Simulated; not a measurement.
# WSe₂: electron bands, by element

Three layers of WSe₂, with a = 3.290 Å in the plane. Calculated with the PBE functional and spin–orbit coupling (a plane-wave cutoff of 420 eV and 18 × 18 × 1 k-points). The size of the dots shows how much of each state lies on each element, as shares of the weight projected on atoms.

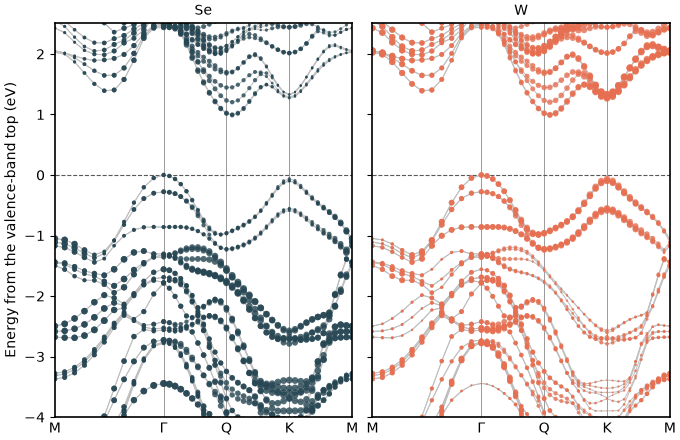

At the valence-band top, at Γ, 63 % of the weight lies on W and 37 % on Se. At the conduction-band bottom, between Q and K (about 9 % of the way from Q), 61 % of the weight lies on W and 39 % on Se. Along this path the valence-band top lies at Γ and the conduction-band bottom between Q and K (about 9 % of the way from Q). That makes an indirect gap of 0.99 eV. Vertical transitions start at 1.33 eV, at K. Gaps from PBE tend to fall short of measured ones, often by a third or more.

Cost of the run (SCF and bands, PBE+D3(BJ), spin-orbit, WSe2, 9 atoms, k-mesh 18×18×1, cutoff 420 eV): 17 min of wall time on 4 threads of Arm Neoverse N1, shared host.
